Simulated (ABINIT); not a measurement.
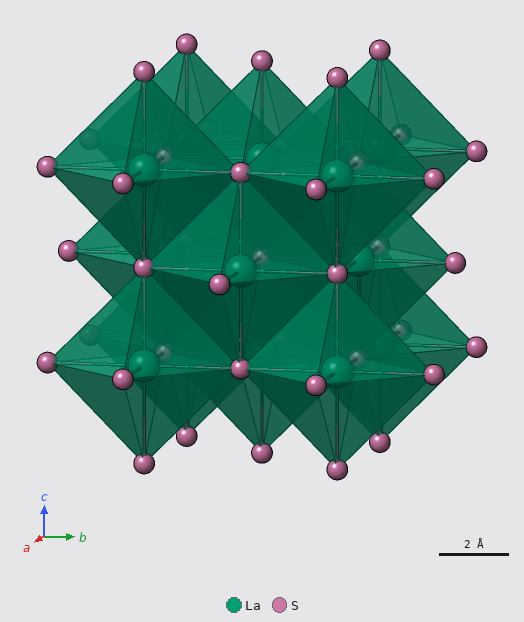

The structure (polyhedral view of the cell 4 times as large as that of the calculation, set on its symmetry axes, seen slightly off an axis; polyhedra are completed across the faces of the cell). An atom can appear more than once, as a periodic image.

Run report: LaS, elastic calculation (part 1 of 3)

- system: LaS (Fm-3m, 2 atoms in the cell)
- method: Kohn-Sham DFT of a periodic cell, PBEsol, PseudoDojo NC SR PBEsol v0.4.1 standard, no spin polarisation (ABINIT 10.8.3)

The structure derives from an entry of the Crystallography Open Database.

**Input**
```
ndtset 2

pp_dirpath "./"
pseudos "La.upf, S.upf"

acell 7.7518158524 7.7518158524 7.7518158524
rprim
     0.0000000000     0.7071067812     0.7071067812
     0.7071067812     0.0000000000     0.7071067812
     0.7071067812     0.7071067812     0.0000000000
ntypat 2
znucl 57 16
natom 2
typat 1 2
chkprim 0
chksymtnons 0
tolsym 1.0e-6
xred
            0.0            0.0            0.0
            1/2            1/2            1/2

ecut 55.0
ecutsm 0.5

ngkpt 4 4 4
nshiftk 4
shiftk
     0.5000000000     0.5000000000     0.5000000000
     0.5000000000     0.0000000000     0.0000000000
     0.0000000000     0.5000000000     0.0000000000
     0.0000000000     0.0000000000     0.5000000000

ixc -116133

nband 20
occopt 3
tsmear 0.05 eV

nstep 80

prteig 0
prtebands 0
prtwf 0
prtden 0
prtpot 0

kptopt1 1
tolvrs1 1.0e-15
prtwf1 1
tolwfr1 1.0e-14
nbdbuf1 4
nline1 6

rfphon2 1
rfstrs2 3
rfatpol2 1 2
rfdir2 1 1 1
getwfk2 1
kptopt2 2
nqpt2 1
qpt2 0.0 0.0 0.0
tolvrs2 1.0e-8
```

**File mrgddb.in**
```
merged_DDB
LaS
2
runo_DS1_DDB
runo_DS2_DDB
```

**File anaddb.abi**
```
ddb_filepath "merged_DDB"
output_file "anaddb.abo"
outdata_prefix "ana"
asr 1
chneut 0
dipdip 0
dieflag 0
enunit 0
elaflag 5
instrflag 1
eivec 1
nph1l 1
qph1l 0.0 0.0 0.0 1.0
```

Run on 4 threads of Arm Neoverse V2, 24 GiB of memory available, shared host.

Launched with:
```bash
mpirun --bind-to none -np 4 abinit run.abi > log 2>&1
mrgddb < mrgddb.in > mrgddb.log 2>&1
anaddb anaddb.abi > anaddb.log 2>&1
```

**What the program printed**
```
.Version 10.8.3 of ABINIT
 DATASET    1 : space group Fm -3 m (#225); Bravais cF (face-center cubic)
================================================================================
 Values of the parameters that define the memory need for DATASET  1.
     intxc =       0    ionmov =       0      iscf =       7    lmnmax =       8
     lnmax =       8     mgfft =      54  mpssoang =       4    mqgrid =    3001
     natom =       2  nloc_mem =       1    nspden =       1   nspinor =       1
    nsppol =       1      nsym =      48    n1xccc =    2501    ntypat =       2
    occopt =       3   xclevel =       2
       mpw =        6432          nfft =      157464          nkpt =          10
================================================================================
================================================================================

 DATASET    2 : space group Fm -3 m (#225); Bravais cF (face-center cubic)
================================================================================
 Values of the parameters that define the memory need for DATASET  2 (RF).
     intxc =       0      iscf =       7    lmnmax =       8     lnmax =       8
     mgfft =      54  mpssoang =       4    mqgrid =    3001     natom =       2
  nloc_mem =       1    nspden =       1   nspinor =       1    nsppol =       1
      nsym =      48    n1xccc =    2501    ntypat =       2    occopt =       3
   xclevel =       2
      nfft =      157464          nkpt =         128
================================================================================
================================================================================

--------------------------------------------------------------------------------
------------- Echo of variables that govern the present computation ------------
--------------------------------------------------------------------------------
 -outvars: echo values of preprocessed input variables --------
            acell      7.7518158524E+00  7.7518158524E+00  7.7518158524E+00 Bohr
              amu      1.38905500E+02  3.20660000E+01
          chkprim           0
      chksymtnons           0
             ecut      5.50000000E+01 Hartree
           ecutsm      5.00000000E-01 Hartree
           getwfk1          0
           getwfk2          1
              ixc     -116133
           jdtset        1    2
                       outvar_i_n : Printing only first  50 k-points.
           kptopt1          1
           kptopt2          2
         kptrlatt        4   -4    4     -4    4    4     -4   -4    4
          kptrlen      4.38508924E+01
            natom           2
            nband1         20
            nband2         20
           nbdbuf1          4
           nbdbuf2          2
           ndtset           2
            ngfft          54      54      54
             nkpt1         10
             nkpt2        128
            nline1          6
            nline2          4
             nqpt1          0
             nqpt2          1
            nstep          80
             nsym          48
           ntypat           2
                       prtocc : prtvol=0, do not print more k-points.
           occopt           3
        optdriver1          0
        optdriver2          1
           prtden           0
        prtebands           0
           prteig           0
            prtwf1          1
            prtwf2          0
           rfphon1          0
           rfphon2          1
           rfstrs1          0
           rfstrs2          3
            rprim      0.0000000000E+00  7.0710678120E-01  7.0710678120E-01
                       7.0710678120E-01  0.0000000000E+00  7.0710678120E-01
                       7.0710678120E-01  7.0710678120E-01  0.0000000000E+00
           shiftk      5.00000000E-01  5.00000000E-01  5.00000000E-01
          spgroup         225
           tolsym      1.00000000E-06
           tolvrs1     1.00000000E-15
           tolvrs2     1.00000000E-08
           tolwfr1     1.00000000E-14
           tolwfr2     0.00000000E+00
           tsmear      1.83746611E-03 Hartree
            typat      1  2
                       outvars : Printing only first  50 k-points.
           xangst      0.0000000000E+00  0.0000000000E+00  0.0000000000E+00
                       2.9006116181E+00  2.9006116181E+00  2.9006116181E+00
            xcart      0.0000000000E+00  0.0000000000E+00  0.0000000000E+00
                       5.4813615558E+00  5.4813615558E+00  5.4813615558E+00
             xred      0.0000000000E+00  0.0000000000E+00  0.0000000000E+00
                       5.0000000000E-01  5.0000000000E-01  5.0000000000E-01
            znucl       57.00000   16.00000

================================================================================

 chkinp: Checking input parameters for consistency, jdtset=   1.

 chkinp: Checking input parameters for consistency, jdtset=   2.

================================================================================
== DATASET  1 ==================================================================

--- !DatasetInfo
iteration_state: {dtset: 1, }
dimensions: {natom: 2, nkpt: 10, mband: 20, nsppol: 1, nspinor: 1, nspden: 1, mpw: 6432, }
cutoff_energies: {ecut:  55.0, pawecutdg:  -1.0, }
electrons: {nelect:   1.70000000E+01, charge:   0.00000000E+00, occopt:   3.00000000E+00, tsmear:   1.83746611E-03, }
meta: {optdriver: 0, ionmov: 0, optcell: 0, iscf: 7, paral_kgb: 0, }
...

 Real(R)+Recip(G) space primitive vectors, cartesian coordinates (Bohr,Bohr^-1):
 R(1)=  0.0000000  5.4813616  5.4813616  G(1)= -0.0912182  0.0912182  0.0912182
 R(2)=  5.4813616  0.0000000  5.4813616  G(2)=  0.0912182 -0.0912182  0.0912182
 R(3)=  5.4813616  5.4813616  0.0000000  G(3)=  0.0912182  0.0912182 -0.0912182
 Unit cell volume ucvol=  3.2937857E+02 bohr^3
 Angles (23,13,12)=  6.00000000E+01  6.00000000E+01  6.00000000E+01 degrees

 getcut: wavevector=  0.0000  0.0000  0.0000  ngfft=  54  54  54
         ecut(hartree)=     55.000   => boxcut(ratio)=   2.08734

--- Pseudopotential description ------------------------------------------------
- pspini: atom type   1  psp file is ./La.upf
  57.00000  11.00000  180301                  znucl, zion, pspdat
12 -116133 3 -1 1812                          pspcod,pspxc,lmax,lloc,mmax
     nproj     2     2     2     2

- pspini: atom type   2  psp file is ./S.upf
  16.00000   6.00000  180301                  znucl, zion, pspdat
12 -116133 2 -1 1146                          pspcod,pspxc,lmax,lloc,mmax
     nproj     2     2     2     0

   6.42663356E+02                                ecore*ucvol(ha*bohr**3)
--------------------------------------------------------------------------------

================================================================================

--- !BeginCycle
iteration_state: {dtset: 1, }
solver: {iscf: 7, nstep: 80, nline: 6, wfoptalg: 0, }
tolerances: {tolwfr: 1.00E-14, tolvrs: 1.00E-15, }
...

     iter   Etot(hartree)      deltaE(h)  residm     vres2
 ETOT  1  -46.231587590383    -4.623E+01 9.205E-02 1.467E+02
 ETOT  2  -46.286969020738    -5.538E-02 4.382E-03 9.864E+01
 ETOT  3  -46.293284568156    -6.316E-03 7.505E-03 9.180E-01
 ETOT  4  -46.293364449602    -7.988E-05 6.100E-04 1.872E-02
 ETOT  5  -46.293365753974    -1.304E-06 2.624E-05 1.161E-04
 ETOT  6  -46.293365758946    -4.972E-09 2.843E-05 3.690E-05
 ETOT  7  -46.293365761264    -2.318E-09 1.859E-05 2.203E-07
 ETOT  8  -46.293365761282    -1.747E-11 1.474E-05 1.357E-09
 ETOT  9  -46.293365761281     8.882E-13 1.422E-05 2.226E-10
 ETOT 10  -46.293365761282    -1.208E-12 1.102E-05 1.690E-11
[... 43 further cycles ...]
 ETOT 54  -46.293365761280     2.132E-14 3.263E-13 2.779E-21
 ETOT 55  -46.293365761280     6.395E-14 1.347E-13 2.185E-21
 ETOT 56  -46.293365761280    -4.263E-14 1.471E-13 3.719E-21
 ETOT 57  -46.293365761280     6.395E-14 5.995E-14 3.114E-21
 ETOT 58  -46.293365761280     6.395E-14 6.500E-14 4.604E-21
 ETOT 59  -46.293365761280     4.974E-14 2.634E-14 4.522E-21
 ETOT 60  -46.293365761280    -7.105E-14 2.848E-14 5.410E-21
 ETOT 61  -46.293365761280    -4.974E-14 1.151E-14 4.228E-21
 ETOT 62  -46.293365761280     4.263E-14 1.243E-14 4.716E-21
 ETOT 63  -46.293365761280    -9.237E-14 9.975E-15 3.617E-21

 At SCF step   63  max residual=  9.97E-15 < tolwfr=  1.00E-14 AND vres2   =  3.62E-21 < tolvrs=  1.00E-15 =>converged.

 Cartesian components of stress tensor (hartree/bohr^3)
  sigma(1 1)= -7.89333224E-06  sigma(3 2)=  0.00000000E+00
  sigma(2 2)= -7.89333224E-06  sigma(3 1)=  0.00000000E+00
  sigma(3 3)= -7.89333224E-06  sigma(2 1)=  0.00000000E+00

--- !ResultsGS
iteration_state: {dtset: 1, }
comment   : Summary of ground state results
lattice_vectors:
- [  0.0000000,   5.4813616,   5.4813616, ]
- [  5.4813616,   0.0000000,   5.4813616, ]
- [  5.4813616,   5.4813616,   0.0000000, ]
lattice_lengths: [   7.75182,    7.75182,    7.75182, ]
lattice_angles: [ 60.000,  60.000,  60.000, ] # degrees, (23, 13, 12)
lattice_volume:   3.2937857E+02
convergence: {deltae: -9.237E-14, res2:  3.617E-21, residm:  9.975E-15, diffor: null, }
etotal    :  -4.62933658E+01
entropy   :   0.00000000E+00
fermie    :   3.28423605E-01
cartesian_stress_tensor: # hartree/bohr^3
- [ -7.89333224E-06,   0.00000000E+00,   0.00000000E+00, ]
- [  0.00000000E+00,  -7.89333224E-06,   0.00000000E+00, ]
- [  0.00000000E+00,   0.00000000E+00,  -7.89333224E-06, ]
pressure_GPa:   2.3223E-01
xred      :
- [  0.0000E+00,   0.0000E+00,   0.0000E+00, La]
- [  5.0000E-01,   5.0000E-01,   5.0000E-01,  S]
cartesian_forces: # hartree/bohr
- [ -0.00000000E+00,  -0.00000000E+00,  -0.00000000E+00, ]
- [ -0.00000000E+00,  -0.00000000E+00,  -0.00000000E+00, ]
force_length_stats: {min:   0.00000000E+00, max:   0.00000000E+00, mean:   0.00000000E+00, }
...

 Integrated electronic density in atomic spheres:
 ------------------------------------------------
 Atom  Sphere_radius  Integrated_density
    1        2.00000          6.06964099
    2        2.00000          3.94265303
================================================================================

 ----iterations are completed or convergence reached----

 Mean square residual over all n,k,spin=   43.553E-16; max=  99.748E-16
 reduced coordinates (array xred) for    2 atoms
       0.000000000000      0.000000000000      0.000000000000
       0.500000000000      0.500000000000      0.500000000000
 rms dE/dt=  0.0000E+00; max dE/dt=  0.0000E+00; dE/dt below (all hartree)
    1       0.000000000000      0.000000000000      0.000000000000
    2       0.000000000000      0.000000000000      0.000000000000

 cartesian coordinates (angstrom) at end:
    1      0.00000000000000     0.00000000000000     0.00000000000000
    2      2.90061161810555     2.90061161810555     2.90061161810555

 cartesian forces (hartree/bohr) at end:
    1     -0.00000000000000    -0.00000000000000    -0.00000000000000
    2     -0.00000000000000    -0.00000000000000    -0.00000000000000
 frms,max,avg= 0.0000000E+00 0.0000000E+00   0.000E+00  0.000E+00  0.000E+00 h/b

 cartesian forces (eV/Angstrom) at end:
    1     -0.00000000000000    -0.00000000000000    -0.00000000000000
    2     -0.00000000000000    -0.00000000000000    -0.00000000000000
 frms,max,avg= 0.0000000E+00 0.0000000E+00   0.000E+00  0.000E+00  0.000E+00 e/A
 length scales=  7.751815852400  7.751815852400  7.751815852400 bohr
              =  4.102084289424  4.102084289424  4.102084289424 angstroms
 Fermi (or HOMO) energy (hartree) =   0.32842   Average Vxc (hartree)=  -0.39131
 Eigenvalues (hartree) for nkpt=  10  k points:
 kpt#   1, nband= 20, wtk=  0.09375, kpt= -0.1250 -0.2500  0.0000 (reduced coord)
  -0.87889   -0.29813   -0.27711   -0.27630   -0.15301    0.15164    0.19131    0.19514
   0.31213    0.37053    0.37410    0.38876    0.39304    0.39925    0.40929    0.41435
   0.42039    0.43011    0.44245    0.44375
      occupation numbers for kpt#   1
   2.00000    2.00000    2.00000    2.00000    2.00000    2.00000    2.00000    2.00000
   1.99972    0.00000    0.00000    0.00000    0.00000    0.00000    0.00000    0.00000
   0.00000    0.00000    0.00000    0.00000
 prteigrs : prtvol=0 or 1, do not print more k-points.

--- !EnergyTerms
iteration_state     : {dtset: 1, }
comment             : Components of total free energy in Hartree
kinetic             :  1.27130178363378E+01
hartree             :  4.18678144245168E+00
xc                  : -1.15794346316610E+01
Ewald energy        : -3.93911292676294E+01
psp_core            :  1.95113892785971E+00
local_psp           : -1.92856226062406E+01
non_local_psp       :  5.11232949902984E+00
internal            : -4.62929187998520E+01
'-kT*entropy'       : -4.46961427788749E-04
total_energy        : -4.62933657612798E+01
total_energy_eV     : -1.25970665635666E+03
band_energy         : -2.45865381160053E+00
...

 Cartesian components of stress tensor (hartree/bohr^3)
  sigma(1 1)= -7.89333224E-06  sigma(3 2)=  0.00000000E+00
  sigma(2 2)= -7.89333224E-06  sigma(3 1)=  0.00000000E+00
  sigma(3 3)= -7.89333224E-06  sigma(2 1)=  0.00000000E+00

-Cartesian components of stress tensor (GPa)         [Pressure=  2.3223E-01 GPa]
- sigma(1 1)= -2.32229852E-01  sigma(3 2)=  0.00000000E+00
- sigma(2 2)= -2.32229852E-01  sigma(3 1)=  0.00000000E+00
- sigma(3 3)= -2.32229852E-01  sigma(2 1)=  0.00000000E+00

================================================================================
== DATASET  2 ==================================================================

--- !DatasetInfo
iteration_state: {dtset: 2, }
dimensions: {natom: 2, nkpt: 128, mband: 20, nsppol: 1, nspinor: 1, nspden: 1, mpw: 6432, }
cutoff_energies: {ecut:  55.0, pawecutdg:  -1.0, }
electrons: {nelect:   1.70000000E+01, charge:   0.00000000E+00, occopt:   3.00000000E+00, tsmear:   1.83746611E-03, }
meta: {optdriver: 1, rfphon: 1, rfstrs: 3, }
...

 mkfilename : getwfk/=0, take file _WFK from output of DATASET   1.

 Real(R)+Recip(G) space primitive vectors, cartesian coordinates (Bohr,Bohr^-1):
 R(1)=  0.0000000  5.4813616  5.4813616  G(1)= -0.0912182  0.0912182  0.0912182
 R(2)=  5.4813616  0.0000000  5.4813616  G(2)=  0.0912182 -0.0912182  0.0912182
 R(3)=  5.4813616  5.4813616  0.0000000  G(3)=  0.0912182  0.0912182 -0.0912182
 Unit cell volume ucvol=  3.2937857E+02 bohr^3
 Angles (23,13,12)=  6.00000000E+01  6.00000000E+01  6.00000000E+01 degrees
 setup1 : take into account q-point for computing boxcut.

 getcut: wavevector=  0.0000  0.0000  0.0000  ngfft=  54  54  54
         ecut(hartree)=     55.000   => boxcut(ratio)=   2.08734
--------------------------------------------------------------------------------

 symkchk : k-point set has full space-group symmetry.

 ==>  initialize data related to q vector <==

 The list of irreducible perturbations for this q vector is:
    1)    idir= 1    ipert=   1
    2)    idir= 1    ipert=   2
    3)    idir= 1    ipert=   5
    4)    idir= 2    ipert=   5
    5)    idir= 3    ipert=   5
    6)    idir= 1    ipert=   6
    7)    idir= 2    ipert=   6
    8)    idir= 3    ipert=   6

================================================================================

 The perturbation idir=   2  ipert=   1 is
 symmetric of a previously calculated perturbation.
 So, its SCF calculation is not needed.
```

The PBEsol elastic-constant run behind this (2 atoms in its input) took 5.8 min of wall time on 4 MPI ranks of Arm Neoverse V2. The machine was shared with other jobs, which can slow a run.
